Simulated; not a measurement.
# Charge states of H_i in MgO

An H interstitial, placed at a bond centre next to O (H_i) in MgO (Fm3̄m), in a supercell of 54 atoms, by r²SCAN. Formation energies are given with chemical potentials of the pure elements. Each straight piece belongs to one charge state, whose charge is the slope; dots mark the transition levels.

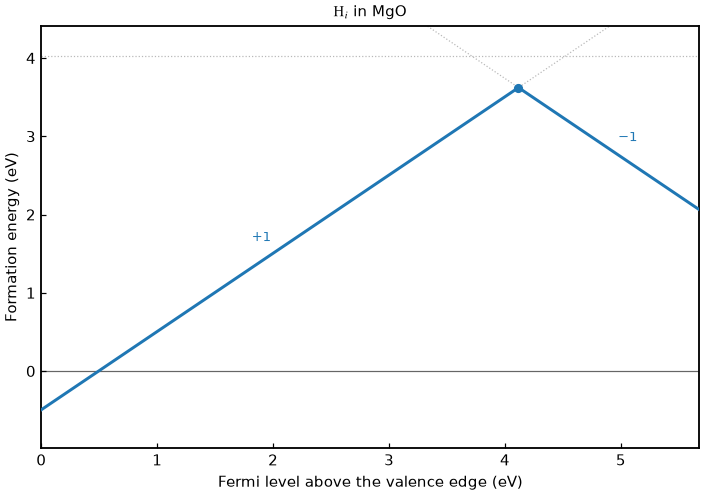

## Read from the plot

1. Which charge state is the lowest with the Fermi level 4.5 eV above the valence edge, and what does the defect cost there?
2. Where is the level ε(+1/−1)?

## Answers

1. −1, at 3.24 eV.
2. 4.12 eV above the valence edge, which is 1.56 eV below the conduction edge.

Where a line runs below zero the crystal would take up the defect until the Fermi level has moved. Charge states from +1 to −1 were run. Only this site was run; in some charge states another one may be lower. The corrections for finite cell size reach 0.31 eV. The gap is 5.68 eV in r²SCAN, as a rule still less than the measured one. The chemical potential of H is that of the pure element; where a compound with the host's elements holds it more firmly, the true limit is lower, which raises all these energies alike and leaves the levels alone.

Unless a measurement is named, the values are calculated.

Measured cost of this study's runs, whether or not they are used above, all on 4 threads of Arm Neoverse V1, shared host:

| run | level | formula | atoms | charge | k-mesh | cutoff | runs | wall time |
| --- | --- | --- | --- | --- | --- | --- | --- | --- |
| relaxation of atoms | r2SCAN | Mg27HO27 | 55 | -1 | 1×1×1 | 500 eV | 1 | 2.5 min |
| relaxation of atoms | r2SCAN, spin-polarised | Mg27HO27 | 55 | 0 | 1×1×1 | 500 eV | 1 | 5.4 min |
| relaxation of atoms | r2SCAN | Mg27HO27 | 55 | +1 | 1×1×1 | 500 eV | 1 | 1.7 min |
| SCF and bands | r2SCAN | MgO | 2 | 0 | 3×3×3 | 500 eV | 1 | 0.91 s |
| SCF, from a saved state | r2SCAN | Mg27HO27 | 55 | -1 | 2×2×2 | 500 eV | 1 | 63 s |
| SCF, from a saved state | r2SCAN, spin-polarised | Mg27HO27 | 55 | 0 | 2×2×2 | 500 eV | 2 | 2.7 to 2.9 min each |
| SCF and fields at the nuclei, from a saved state | r2SCAN, spin-polarised | Mg27HO27 | 55 | 0 | 2×2×2 | 500 eV | 1 | 2.5 min |
| SCF, from a saved state | r2SCAN | Mg27HO27 | 55 | +1 | 2×2×2 | 500 eV | 1 | 63 s |
| SCF and bands | r2SCAN | MgO | 2 | 0 | 6×6×6 | 500 eV | 1 | 1.1 s |
| place-levels (post-processing) | r2SCAN | Mg27HO27 | 55 | 0 | – | – | 1 | 0.33 s |

Each time is that of one step. Some steps read the files of earlier runs, which need not all be listed here.
